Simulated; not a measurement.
# SiC5: one candidate of a structure search, part 2 of 4

The task: take a trial cell of SiC5 to zero force and stress.

DFT PBE, scalar-relativistic, plane waves, PAW. The steps go on from the part before.

## (4) A loose first relaxation

input.yaml

```yaml
crystal:
  lattice:
    - [0.0, 3.43955481, 3.43955481]
    - [3.43955481, 0.0, 3.43955481]
    - [3.43955481, 3.43955481, 0.0]
  atoms:
    - { symbol: Si, position: [0.5, 0.5, 0.5] }
    - { symbol: C, position: [0.37197143, 0.87600952, 0.87600952], spin: 1.0 }
    - { symbol: C, position: [0.87600952, 0.87600952, 0.87600952], spin: 1.0 }
    - { symbol: C, position: [0.25, 0.25, 0.25], spin: 1.0 }
    - { symbol: C, position: [0.87600952, 0.87600952, 0.37197143], spin: 1.0 }
    - { symbol: C, position: [0.87600952, 0.37197143, 0.87600952], spin: 1.0 }
basis:
  ecutwfc: 420
kpoints:
  mp_grid: { grid: [4, 4, 4] }
hamiltonian:
  xc: pbe
scf:
  occupations: { method: gaussian, width: 0.1 }
  lower_state_search: "off"
output:
  forces: true
  stress: true
  eigenvalues: true
  populations: true
magnetization:
  spin_polarized: true
relax:
  adjacent_minimum: "off"
  f_tol: 0.04
  max_steps: 70
  cell: { stress_tol: 0.4 }
```

Started as:

```
dft run input.yaml --threads 1 --pin off --max-ram 2560MiB --backend cpu --events-out ev --progress --plain --runs-dir out
```

The log of the run:

```text
Warning: RAYON_NUM_THREADS=1 ignored (pool sized by the plan → 1); use --threads N
Engine: dft, x86_64-unknown-linux-gnu
Pseudopotentials: kind: paw
Pseudopotential: Si, paw, valence charge 4, recommended cutoff 420 eV (normal), Si.paw
Pseudopotential: C, paw, valence charge 4, recommended cutoff 420 eV (normal), C.paw
Functional definition: PBE
  parameter kappa = 0.804
  parameter beta = 0.06672455060314922
  exchange = pbe_x(kappa = kappa, mu = beta*pi^2/3)
  correlation = pbe_c(beta = beta)
Crystal: 6 atoms, lattice volume = 81.384 Å³
Basis set: ecut = 420 eV, 1639 PW (Γ), exchange–correlation on 72×72×72 points (8 copies of the dense FFT grid, shifted against one another)
Bands: 21, of which v1, the nominal top of the filled ones, is band 12 counted from 1 (11 counted from 0)
Symmetry: 24 space group operations
Space group: F-43m (ITA 216), of the structure as read, at distance tolerance 4.3e-5 Å
Magnetic group: BNS 216.74 (UNI 1576), of the structure as read, at distance tolerance 4.3e-5 Å
k-points: 8 of 64 (time reversal used)
Non-local potential: Si, projectors of the file, l = 0: 2, l = 1: 2, l = 2: 2
Non-local potential: C, projectors of the file, l = 0: 2, l = 1: 2, l = 2: 1
PAW form: soft (Blöchl's): semilocal exchange-correlation on the pseudo side does not see the compensation charge
PAW one-centre angular grid: Si, 110 points (default); XC on 64 Gauss nodes
PAW one-centre angular grid: C, 110 points (default); XC on 64 Gauss nodes
Starting moments: Σ|m| = 5 μB on 5 of 6 sites
Initial wavefunctions: pseudopotential atomic-orbital guess
Functional: x = pbe(κ = 0.804, μ = 0.2195149727645171), c = pbe(β = 0.06672455060314922)
iter 1 solved again at ethr=2.47e-3 eV; its pass at ethr=3.10e-3 eV (dr2=5.94e-1 eV) is discarded
SCF iter   1: F=—  HF=-1863.194420 eV  |F-HF|=—  |Δ(HF+E_count)|=         —  Δρ=2.65e-2 (↑2.65e-2 ↓2.05e-2)  dr2=6.03e-1  dr2_m=3.24e-1  M=2.747 μB ∫|m|=2.747 μB  β_m=0.30  ethr=2.47e-3  ⟨swp⟩=1.0  Hψ=1982  notcnv=0
preconditioner: auto → Kerker (q_TF=auto, 2.226 Å⁻¹)  [metal: Δε(μ)=0.027 eV  Ē_g=7.427 eV  σ=0.100 eV  W_gap=0.15  n_scr=14 (ndim 8)  ℏωp=20.2 eV  f_vac=0.000  D(μ)=4.19/eV (n_scr^D=50)]
spin=Collinear: Kerker preconditioning applied to the charge; magnetization (m = ρ↑ − ρ↓) channel mixes plain (no charge-response kernel on spin).
SCF iter   2: F=—  HF=-1863.328708 eV  |F-HF|=—  |Δ(HF+E_count)|=   1.34e-1  Δρ=2.26e-2 (↑2.26e-2 ↓1.68e-2)  dr2=1.79e-1  dr2_m=2.55e-1  M=2.363 μB ∫|m|=2.364 μB  β_m=0.30  ethr=2.47e-3  ⟨swp⟩=1.8  Hψ=369  notcnv=0
SCF iter   3: F=—  HF=-1863.448249 eV  |F-HF|=—  |Δ(HF+E_count)|=   1.20e-1  Δρ=1.91e-2 (↑1.91e-2 ↓1.47e-2)  dr2=9.85e-2  dr2_m=1.96e-1  M=2.050 μB ∫|m|=2.050 μB  β_m=0.30  ethr=7.47e-4  ⟨swp⟩=1.5  Hψ=407  notcnv=0
SCF iter   4: F=—  HF=-1863.530442 eV  |F-HF|=—  |Δ(HF+E_count)|=   8.22e-2  Δρ=1.44e-2 (↑1.29e-2 ↓1.44e-2)  dr2=2.59e-2  dr2_m=1.36e-1  M=1.796 μB ∫|m|=1.796 μB  β_m=0.30  ethr=4.10e-4  ⟨swp⟩=2.4  Hψ=606  notcnv=0  defer=3
SCF iter   5: F=—  HF=-1863.602424 eV  |F-HF|=—  |Δ(HF+E_count)|=   7.20e-2  Δρ=1.19e-2 (↑1.14e-2 ↓1.19e-2)  dr2=2.39e-3  dr2_m=1.01e-1  M=1.605 μB ∫|m|=1.605 μB  β_m=0.30  ethr=1.08e-4  ⟨swp⟩=1.2  Hψ=418  notcnv=0  defer=5
SCF iter   6: F=—  HF=-1863.656975 eV  |F-HF|=—  |Δ(HF+E_count)|=   5.46e-2  Δρ=1.03e-2 (↑1.03e-2 ↓9.49e-3)  dr2=1.67e-2  dr2_m=7.13e-2  M=1.474 μB ∫|m|=1.475 μB  β_m=0.30  ethr=9.95e-6  ⟨swp⟩=2.0  Hψ=494  notcnv=0  defer=5
SCF iter   7: F=—  HF=-1863.691124 eV  |F-HF|=—  |Δ(HF+E_count)|=   3.41e-2  Δρ=7.90e-3 (↑7.90e-3 ↓7.84e-3)  dr2=1.94e-4  dr2_m=4.62e-2  M=1.387 μB ∫|m|=1.387 μB  β_m=0.30  ethr=9.95e-6  ⟨swp⟩=2.0  Hψ=486  notcnv=0  defer=5
SCF iter   8: F=—  HF=-1863.713699 eV  |F-HF|=—  |Δ(HF+E_count)|=   2.26e-2  Δρ=6.25e-3 (↑6.25e-3 ↓6.24e-3)  dr2=1.91e-4  dr2_m=2.90e-2  M=1.339 μB ∫|m|=1.339 μB  β_m=0.30  ethr=8.07e-7  ⟨swp⟩=2.0  Hψ=547  notcnv=0  defer=9
SCF iter   9: F=—  HF=-1863.727870 eV  |F-HF|=—  |Δ(HF+E_count)|=   1.42e-2  Δρ=5.09e-3 (↑4.96e-3 ↓5.09e-3)  dr2=1.39e-3  dr2_m=1.87e-2  M=1.295 μB ∫|m|=1.295 μB  β_m=0.30  ethr=7.97e-7  ⟨swp⟩=2.0  Hψ=504  notcnv=0  defer=9
Mixer restart at iter 9: flushing history
spin-set hold released at iteration 9 (site moments contracting): the magnetisation degrees of freedom join the quasi-Newton model from the next iteration; the mixer history was flushed
SCF iter  10: F=—  HF=-1863.736733 eV  |F-HF|=—  |Δ(HF+E_count)|=   8.86e-3  Δρ=4.18e-3 (↑4.18e-3 ↓4.05e-3)  dr2=9.25e-5  dr2_m=1.26e-2  M=1.259 μB ∫|m|=1.259 μB  β_m=0.65  ethr=7.97e-7  ⟨swp⟩=2.0  Hψ=516  notcnv=0  defer=12
SCF iter  11: F=—  HF=-1863.753733 eV  |F-HF|=—  |Δ(HF+E_count)|=   1.70e-2  Δρ=2.70e-3 (↑2.12e-3 ↓2.70e-3)  dr2=1.27e-2  dr2_m=3.04e-3  M=1.113 μB ∫|m|=1.113 μB  β_m=0.69  ethr=3.86e-7  ⟨swp⟩=2.8  Hψ=626  notcnv=0  defer=25
SCF iter  12: F=—  HF=-1863.757662 eV  |F-HF|=—  |Δ(HF+E_count)|=   3.93e-3  Δρ=1.07e-3 (↑1.07e-3 ↓5.65e-4)  dr2=6.31e-4  dr2_m=4.66e-4  M=1.019 μB ∫|m|=1.019 μB  β_m=0.85  ethr=3.86e-7  ⟨swp⟩=2.6  Hψ=608  notcnv=0  defer=25
SCF iter  13: F=—  HF=-1863.758310 eV  |F-HF|=—  |Δ(HF+E_count)|=   6.47e-4  Δρ=5.82e-4 (↑5.82e-4 ↓3.49e-4)  dr2=1.76e-4  dr2_m=1.51e-4  M=0.993 μB ∫|m|=0.993 μB  β_m=0.92  ethr=3.86e-7  ⟨swp⟩=2.0  Hψ=557  notcnv=0  defer=25
SCF iter  14: F=—  HF=-1863.758513 eV  |F-HF|=—  |Δ(HF+E_count)|=   2.04e-4  Δρ=2.86e-4 (↑2.86e-4 ↓1.62e-4)  dr2=5.52e-5  dr2_m=3.38e-5  M=1.005 μB ∫|m|=1.005 μB  β_m=0.96  ethr=3.86e-7  ⟨swp⟩=2.2  Hψ=480  notcnv=0  defer=25
SCF iter  15: F=—  HF=-1863.758573 eV  |F-HF|=—  |Δ(HF+E_count)|=   6.02e-5  Δρ=7.09e-5 (↑7.09e-5 ↓6.11e-5)  dr2=2.91e-6  dr2_m=2.91e-6  M=1.009 μB ∫|m|=1.009 μB  β_m=0.98  ethr=2.30e-7  ⟨swp⟩=2.4  Hψ=508  notcnv=0  defer=25
SCF iter  16: F=—  HF=-1863.758580 eV  |F-HF|=—  |Δ(HF+E_count)|=   6.15e-6  Δρ=1.83e-5 (↑1.83e-5 ↓1.34e-5)  dr2=6.03e-8  dr2_m=1.79e-7  M=1.011 μB ∫|m|=1.012 μB  β_m=0.99  ethr=4.17e-10  ⟨swp⟩=6.7  Hψ=1561  notcnv=0
iter 17 did not close the SCF: its close was put off for a magnetic moment that had not settled (scf_convergence_deferred on its scf_iter line)
SCF iter  17: F=-1863.758580 eV  HF=-1863.758580 eV  |F-HF|=4.18e-9  |Δ(HF+E_count)|=   4.45e-7  Δρ=2.77e-6 (↑2.16e-6 ↓2.77e-6)  dr2=1.51e-9  dr2_m=3.59e-9  M=1.012 μB ∫|m|=1.012 μB  β_m=1.00  ethr=2.51e-10  ⟨swp⟩=5.0  Hψ=1268  notcnv=0
SCF iter  18: F=-1863.758580 eV  HF=-1863.758580 eV  |F-HF|=4.09e-12  |Δ(HF+E_count)|=   9.00e-9  Δρ=5.74e-7 (↑2.73e-7 ↓5.74e-7)  dr2=2.24e-10  dr2_m=1.04e-10  M=1.012 μB ∫|m|=1.013 μB  ethr=6.29e-12  ⟨swp⟩=1.0  Hψ=910  notcnv=0
SCF 1 converged in 18 iterations: F = -1863.758580 eV  dr2 = 2.24e-10
relax step   1: F+E_penalty+E_count = -1863.75857998 eV  Δ(F+E_penalty+E_count) = +0.000e0 eV  max|allowed force component| = 1.351e-1 eV/Å  Δτ_max = 0.0000 Å  P = -25.366 GPa  Ω = 81.384 Å³  (18 SCF iters, dr2 threshold 1.00e-7 eV, accepted)
[... from here on, the SCF cycles and remarks between the steps are left out ...]
relax step   2: F+E_penalty+E_count = -1865.57679066 eV  Δ(F+E_penalty+E_count) = -1.818e0 eV  max|allowed force component| = 3.323e-1 eV/Å  Δτ_max = 0.0091 Å  P = -24.743 GPa  Ω = 70.048 Å³  energy of the carried Pulay correction = +2.108e-2 eV  (10 SCF iters, dr2 threshold 6.00e-7 eV, accepted)
relax step   3: F+E_penalty+E_count = -1867.44444270 eV  Δ(F+E_penalty+E_count) = -1.868e0 eV  max|allowed force component| = 1.419e0 eV/Å  Δτ_max = 0.0613 Å  P = -20.069 GPa  Ω = 59.776 Å³  energy of the carried Pulay correction = +4.313e-2 eV  (15 SCF iters, dr2 threshold 6.00e-7 eV, accepted)
relax step   4: F+E_penalty+E_count = -1869.71246539 eV  Δ(F+E_penalty+E_count) = -2.268e0 eV  max|allowed force component| = 1.893e0 eV/Å  Δτ_max = 0.1394 Å  P = +0.513 GPa  Ω = 50.597 Å³  energy of the carried Pulay correction = +6.573e-2 eV  (11 SCF iters, dr2 threshold 6.00e-7 eV, accepted)
relax step   5: F+E_penalty+E_count = -1869.41534971 eV  Δ(F+E_penalty+E_count) = +2.971e-1 eV  max|allowed force component| = 2.988e0 eV/Å  Δτ_max = 0.1944 Å  P = +47.481 GPa  Ω = 44.920 Å³  energy of the carried Pulay correction = +8.132e-2 eV  (13 SCF iters, dr2 threshold 6.00e-7 eV, rejected (line search))
relax step   6: F+E_penalty+E_count = -1870.64635944 eV  Δ(F+E_penalty+E_count) = -9.339e-1 eV  max|allowed force component| = 1.193e0 eV/Å  Δτ_max = 0.0972 Å  P = -0.289 GPa  Ω = 53.348 Å³  energy of the carried Pulay correction = +5.864e-2 eV  (16 SCF iters, accepted)
relax step   7: F+E_penalty+E_count = -1870.94053907 eV  Δ(F+E_penalty+E_count) = -2.942e-1 eV  max|allowed force component| = 4.326e-1 eV/Å  Δτ_max = 0.0982 Å  P = +5.555 GPa  Ω = 55.438 Å³  energy of the carried Pulay correction = +5.343e-2 eV  (15 SCF iters, dr2 threshold 6.00e-7 eV, accepted)
relax step   8: F+E_penalty+E_count = -1870.97320923 eV  Δ(F+E_penalty+E_count) = -3.267e-2 eV  max|allowed force component| = 2.171e-2 eV/Å  Δτ_max = 0.0122 Å  P = +1.911 GPa  Ω = 56.249 Å³  energy of the carried Pulay correction = +5.146e-2 eV  (13 SCF iters, dr2 threshold 6.00e-7 eV, accepted)
relax step   9: F+E_penalty+E_count = -1870.97698191 eV  Δ(F+E_penalty+E_count) = -3.773e-3 eV  max|allowed force component| = 3.135e-3 eV/Å  Δτ_max = 0.0027 Å  P = +0.722 GPa  Ω = 56.929 Å³  energy of the carried Pulay correction = +4.982e-2 eV  (11 SCF iters, dr2 threshold 6.00e-7 eV, accepted)
relax step  10: F+E_penalty+E_count = -1870.97697006 eV  Δ(F+E_penalty+E_count) = +1.185e-5 eV  max|allowed force component| = 2.285e-3 eV/Å  Δτ_max = 0.0028 Å  P = +0.009 GPa  Ω = 57.415 Å³  energy of the carried Pulay correction = +4.866e-2 eV  (10 SCF iters, dr2 threshold 6.00e-7 eV, accepted)
relax step  11: F+E_penalty+E_count = -1870.96228827 eV  Δ(F+E_penalty+E_count) = +1.468e-2 eV  max|allowed force component| = 3.487e-3 eV/Å  Δτ_max = 0.0000 Å  P = -0.372 GPa  Ω = 57.415 Å³  stress off target by 3.72e-1 GPa  SCF on the basis re-selected at this cell (its energy is not comparable with the rows above)  (11 SCF iters)
basis re-selected at this cell: Δ(F+E_penalty+E_count) = +1.468e-2 eV, ΔP = -0.381 GPa vs the last step (what re-selecting the basis moved, of the pressure what is left beyond the Pulay correction that the steps carried, after the strain that the cell walked since its last selection, with what the two solves' SCF thresholds leave and, on support functions, any second-order correction that the steps lacked; it is no measure of the basis error at this ecutwfc). The dense FFT grid was sized anew with the basis: this SCF ran on 30×30×30 points, the steps before it on 36×36×36, so part of this shift can come from that change (see relax.cell in the input reference). This SCF's stress stands 3.72e-1 GPa from its target on what of the cell is left free (relax.cell.stress_tol is 4.00e-1 GPa) and its largest allowed force component is 3.49e-3 eV/Å (relax.f_tol is 4.00e-2 eV/Å): within both
SCF converged after 11 iterations
Magnetization: -0.1138 μB (11.9431 up, 12.0569 down)
Absolute magnetization: 0.1234 μB (∫|ρ↑−ρ↓|, with the PAW one-centre terms)
Spin contamination: 0.0056 ħ² per cell (⟨S²⟩ above its minimum at these occupations)
Per-site moments (μB) at R_I (Å): [(-0.005688144779400062, 1.0837409709622245), (-0.0002056554022496255, 0.6468896437007637), (-0.0002056554022495646, 0.6468896437007637), (-0.085315980033593, 1.03176509589944), (-0.0002056554022496308, 0.646889643700764), (-0.00020565540224959839, 0.6468896437007637)]
Free energy (F): -1870.962288 eV
Harris-Foulkes:  -1870.962288 eV  (|F-HF|=3.87e-12)
Internal energy: -1870.941136 eV  (E = F + TS)
E sigma→0 (E₀):  -1870.951712 eV
Entropy (-TS):   -0.021152 eV (-3.525 meV/atom)
Fermi energy:    7.612655 eV
--- Per-component energies (eV) ---
  E_band       = 30.084062
  E_kinetic    = 450.536486
  E_local      = -514.052616  (includes V_loc(G=0)·N_el)
  E_nonlocal   = 165.750546
  E_hartree    = 144.023549
  E_xc         = -287.636987
  E_vxc        = -333.898519  (∫ρ·V_xc dr)
  E_paw        = -1001.034488  (= ΣΔE_a)
  E_vpaw       = -26.298962  (= ΣTr[D̂ρ^β])
  E_aug_tail   = 0.000031  (compensation charges beyond the density's cutoff)
  E_ewald      = -828.527658
  E_smearing   = -0.021152  (= −TS)
  E_closure    = 0.000000  (closes the sum)
  Σ components = -1870.962288   (vs F -1870.962288, Δ=0.00e0)
--- Forces (eV/Å), atoms counted from 1 ---
  atom   1  Si     0.00000000    -0.00000000    -0.00000000
  atom   2  C      0.00348701    -0.00348701    -0.00348701
  atom   3  C      0.00348701     0.00348701     0.00348701
  atom   4  C     -0.00000000     0.00000000     0.00000000
  atom   5  C     -0.00348701    -0.00348701     0.00348701
  atom   6  C     -0.00348701     0.00348701    -0.00348701
  max |Σ_I F_I| component: 6.82e-16 eV/Å
--- Stress (GPa, compression-positive) ---
       -0.371764      -0.000000      -0.000000
       -0.000000      -0.371764       0.000000
       -0.000000       0.000000      -0.371764
  P = ⅓ Tr σ = -0.3718 GPa (-3.718 kbar)
--- Band table (eV; the first three rows and the last of 16) ---
  k-point 0 ↑: bands = ["-12.4535", "-3.3949", "-0.8756", "-0.8756", "-0.8756", "2.0961", "4.1671", "4.1671", "4.1671", "5.4830", "5.4830", "7.0327", "7.6514", "7.6514", "7.6514", "12.1074", "12.1074", "12.1074", "16.2682", "16.2682", "16.2682"]
  k-point 1 ↑: bands = ["-12.3261", "-4.0676", "-1.0184", "-1.0184", "-0.7473", "1.9173", "4.0171", "4.0171", "4.8029", "5.4752", "5.4752", "6.5764", "8.7083", "8.8212", "8.8212", "12.1730", "12.1730", "12.4128", "15.2499", "15.2499", "16.3301"]
  k-point 2 ↑: bands = ["-12.1895", "-4.5850", "-1.1385", "-1.1367", "-1.1367", "3.2764", "3.4412", "3.4412", "4.0867", "6.2972", "7.1530", "7.1530", "8.1287", "8.1287", "9.3102", "12.7896", "12.7896", "13.7102", "14.8618", "14.8618", "16.3940"]
  k-point 7 ↓: bands = ["-12.1081", "-4.1183", "-2.5948", "-2.5665", "1.2111", "1.6721", "2.4460", "3.9438", "5.9840", "7.2309", "7.3737", "7.6439", "8.5570", "8.8010", "9.2378", "10.9114", "12.8818", "13.0776", "14.1673", "14.6020", "15.7192"]
--- Relaxed structure (10 steps of the walk, 9 accepted, 1 SCFs on fresh bases) ---
  F+E_penalty+E_count = -1870.96228827 eV   max|allowed force component| = 3.487e-3 eV/Å   (the final SCF, on the basis selected at the relaxed cell)
  cell:  # Å, volume = 57.4155 Å³
    - [2.0107829047113357e-33, 3.0619613775250873, 3.0619613775250873]
    - [3.0619613775250873, -3.484917717437368e-33, 3.0619613775250873]
    - [3.0619613775250873, 3.0619613775250873, -1.6951847192645316e-33]
  atoms:
    - { symbol: Si, position: [0.5, 0.5, 0.5] }
    - { symbol: C, position: [0.27161440738169296, 0.9094618642061024, 0.9094618642061023] }
    - { symbol: C, position: [0.9094618642061024, 0.9094618642061024, 0.9094618642061024] }
    - { symbol: C, position: [0.25, 0.25, 0.25] }
    - { symbol: C, position: [0.9094618642061024, 0.9094618642061024, 0.27161440738169296] }
    - { symbol: C, position: [0.9094618642061024, 0.27161440738169296, 0.9094618642061023] }
--- Löwdin populations: 6 sites ---
  site symbol       q [e]    m [muB]
     0     Si      3.2191    -0.0094
     1      C      4.1169    -0.0008
     2      C      4.1169    -0.0008
     3      C      4.0624    -0.1002
     4      C      4.1169    -0.0008
     5      C      4.1169    -0.0008
  spilling = 0.010447 (of n_electrons = 24.000000)
```

Wall time 63 s (1 thread of Intel Xeon at 2.70GHz, shared host); peak memory 0.38 GiB.

Relaxation path:

```csv
step,energy from step 1 (eV/cell),largest force component (eV/Å),pressure (GPa),volume (Å³)
1,0.0000,0.1351,-25.37,81.38
2,-1.8182,0.3323,-24.74,70.05
3,-3.6859,1.4185,-20.07,59.78
4,-5.9539,1.8929,0.51,50.60
5,-5.6568,2.9877,47.48,44.92
6,-6.8878,1.1932,-0.29,53.35
7,-7.1820,0.4326,5.56,55.44
8,-7.2146,0.0217,1.91,56.25
9,-7.2184,0.0031,0.72,56.93
10,-7.2184,0.0023,0.01,57.42
11,-7.2037,0.0035,-0.37,57.42
```

Step 1 is the start. Step 11 repeats the geometry before it on a plane-wave basis chosen anew for that cell, so its energy need not be comparable with the rows above. Step 5 was tried and not accepted.

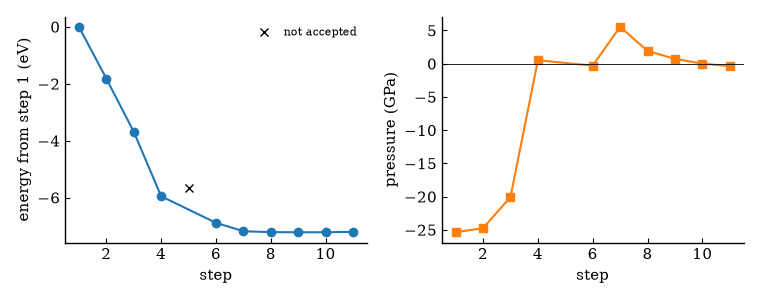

Energy and pressure along the relaxation.

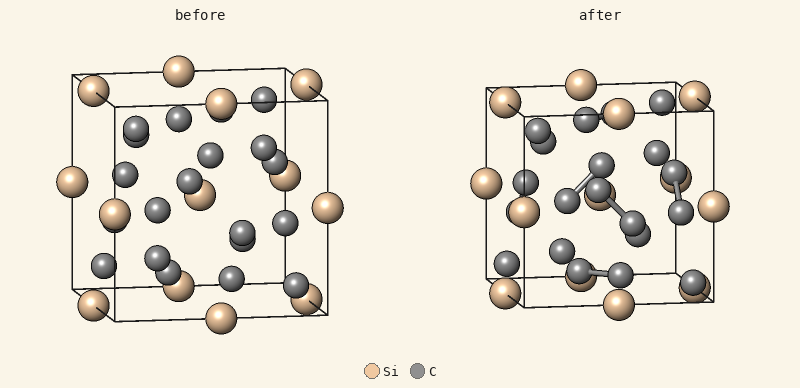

Before and after, at one scale.

Lengths and angles in the start's conventional setting:

|  | before | after | change |
| --- | --- | --- | --- |
| a (Å) | 6.879 | 6.124 | -11.0 % |
| b (Å) | 6.879 | 6.124 | -11.0 % |
| c (Å) | 6.879 | 6.124 | -11.0 % |
| volume (Å³/atom) | 13.56 | 9.57 | -29.5 % |
| shortest distance (Å) | 2.412 | 1.568 | -35.0 % |
| space group (0.01 Å) | F-43m | F-43m | same |

The run keeps the 24 symmetry operations of the start, so it could not have lowered the symmetry.

Site by site:

```tsv
atom	moment in the atom's sphere (μB)	Löwdin electrons
Si1	-0.01	3.22
C2	0.00	4.12
C3	0.00	4.12
C4	-0.09	4.06
C5	0.00	4.12
C6	0.00	4.12
```

The Löwdin counts miss 0.25 of the 24 electrons, which the atomic orbitals do not span, so they are no charges.

(Continued in part 3 of 4.)
